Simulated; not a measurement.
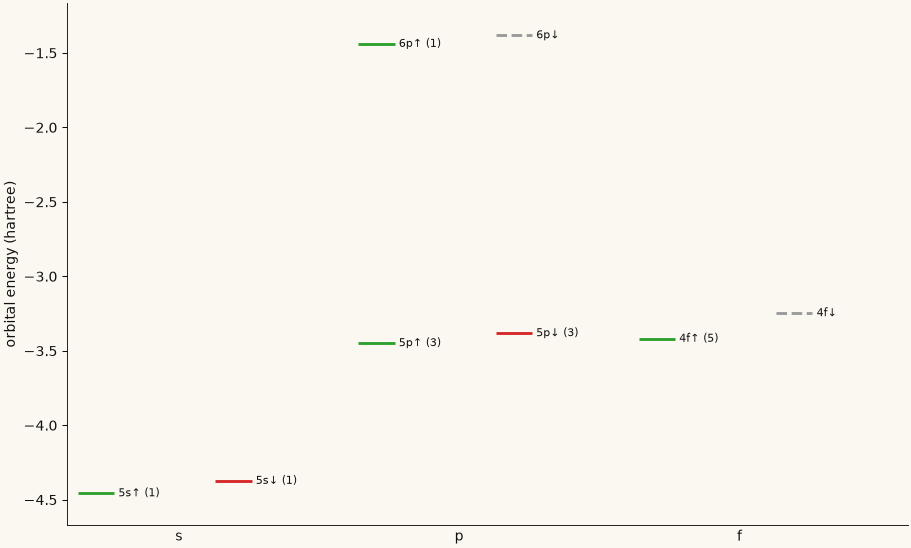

Fig. 1: The outer levels are drawn by angular momentum (occupations in brackets, up spins at the left of each column and down spins at the right, empty levels dashed). The highest occupied level is 6p up at −1.44 hartree. From the top down the occupied levels run 6p up (−1.44 hartree), 5p down (−3.38 hartree), 4f up (−3.42 hartree), 5p up (−3.45 hartree), 5s down (−4.37 hartree), 5s up (−4.46 hartree). The lowest empty level drawn is 4f down at −3.25 hartree. The largest exchange splitting (down less up) among the shells drawn in both spins is that of 4f, 0.172 hartree. The order isn't aufbau: the empty 4f down level lies under the highest occupied one.

**Atomic calculation, with input and output: Tb⁵⁺**

The terbium ion Tb⁵⁺ in the configuration [Xe] 4f5 6p1 (high spin). Computed at this level: scalar-relativistic Kohn-Sham, LDA (Slater exchange, Perdew-Wang correlation), spin-polarised, spherical densities, finite nucleus (the in-house radial solver).

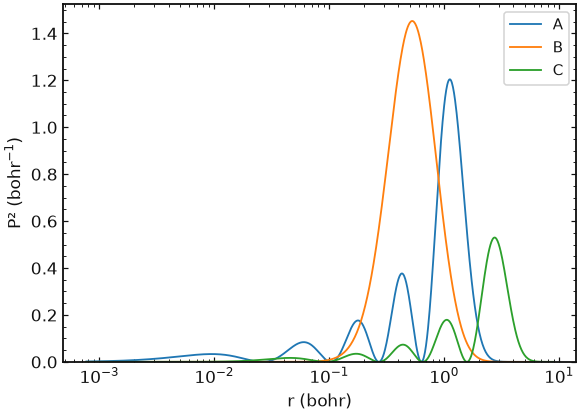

Fig. 2: The radial probability densities P² of 6p up, 4f up and 5s up. A is 5s up; B is 4f up; C is 6p up. 4f up: outer maximum at 0.527 bohr, ⟨r⟩ = 0.710 bohr, 0 nodes, eigenvalue −93.0 eV; 5s up: outer maximum at 1.12 bohr, ⟨r⟩ = 1.21 bohr, 4 nodes, eigenvalue −121.3 eV; 6p up: outer maximum at 2.75 bohr, ⟨r⟩ = 2.85 bohr, 4 nodes, eigenvalue −39.2 eV.

These pictures come from the run below.

## The input
```
Z 65
configuration [Xe] 4f5 6p1
relativity scalar-relativistic
functional lda,pw
spin polarised
nucleus finite rms 5.06 fm
c 137.035999084
```

Energies in input and log are in hartree, lengths in bohr (the nuclear radius in fm).

## Output
```
1s      1   1.0000       -1907.09223077
2s      1   1.0000        -319.09928589
2p      1   3.0000        -284.07860431
3s      1   1.0000         -73.64209889
3p      1   3.0000         -62.83912753
3d      1   5.0000         -48.70357490
4s      1   1.0000         -17.40325292
4p      1   3.0000         -13.80836231
4d      1   5.0000          -8.86447137
4f      1   5.0000          -3.41884355
5s      1   1.0000          -4.45644075
5p      1   3.0000          -3.44836177
6p      1   1.0000          -1.43919138
1s      2   1.0000       -1907.09135514
2s      2   1.0000        -319.09484203
2p      2   3.0000        -284.07502939
3s      2   1.0000         -73.54877114
3p      2   3.0000         -62.74650150
3d      2   5.0000         -48.63104107
4s      2   1.0000         -17.21174913
4p      2   3.0000         -13.62060096
4d      2   5.0000          -8.68223550
4f      2   0.0000          -3.24727006
5s      2   1.0000          -4.37299714
5p      2   3.0000          -3.38161159
6p      2   0.0000          -1.38364506
Etot -11693.135770488372
Ekin 12581.623364502106
Encl -28383.380993629668
Eh 4353.20701744801
Exc -244.58515880882118
err 1.0786585909377098e-08
it 14
```

## Orbitals

| orbital | occupation | energy (eV) | ⟨r⟩ (bohr) | outer maximum (bohr) |
| --- | --- | --- | --- | --- |
| 1s up | 1 | −51894.6 | 0.02152 | 0.0137 |
| 1s down | 1 | −51894.6 | 0.02152 | 0.0137 |
| 2s up | 1 | −8683.1 | 0.09158 | 0.0776 |
| 2s down | 1 | −8683.0 | 0.09158 | 0.0776 |
| 2p up | 3 | −7730.2 | 0.08093 | 0.0628 |
| 2p down | 3 | −7730.1 | 0.08092 | 0.0628 |
| 3s up | 1 | −2003.9 | 0.2398 | 0.220 |
| 3s down | 1 | −2001.4 | 0.2396 | 0.220 |
| 3p up | 3 | −1709.9 | 0.2384 | 0.216 |
| 3p down | 3 | −1707.4 | 0.2382 | 0.216 |
| 3d up | 5 | −1325.3 | 0.2168 | 0.177 |
| 3d down | 5 | −1323.3 | 0.2166 | 0.176 |
| 4s up | 1 | −473.567 | 0.5377 | 0.503 |
| 4s down | 1 | −468.356 | 0.5380 | 0.503 |
| 4p up | 3 | −375.745 | 0.5675 | 0.525 |
| 4p down | 3 | −370.635 | 0.5680 | 0.525 |
| 4d up | 5 | −241.215 | 0.6092 | 0.542 |
| 4d down | 5 | −236.256 | 0.6106 | 0.542 |
| 5s up | 1 | −121.266 | 1.208 | 1.12 |
| 5s down | 1 | −118.995 | 1.218 | 1.13 |
| 5p up | 3 | −93.835 | 1.352 | 1.23 |
| 4f up | 5 | −93.031 | 0.7103 | 0.527 |
| 5p down | 3 | −92.018 | 1.363 | 1.25 |
| 4f down | 0 | −88.363 | 0.7207 | 0.528 |
| 6p up | 1 | −39.162 | 2.851 | 2.75 |
| 6p down | 0 | −37.651 | 2.875 | 2.76 |

## Results in brief

- outcome: converged
- total energy: −11693.1358 hartree
- kinetic energy: 12581.6234 hartree
- electron–nucleus energy: −28383.3810 hartree
- Hartree energy: 4353.2070 hartree
- exchange–correlation energy: −244.585159 hartree
- radius at density 0.001 e/bohr³: 3.92 bohr
- SCF iterations: 14
- hardware: 1 CPU thread, shared host

Timing: the run behind this took 0.18 s of wall time on one thread (processor not recorded).
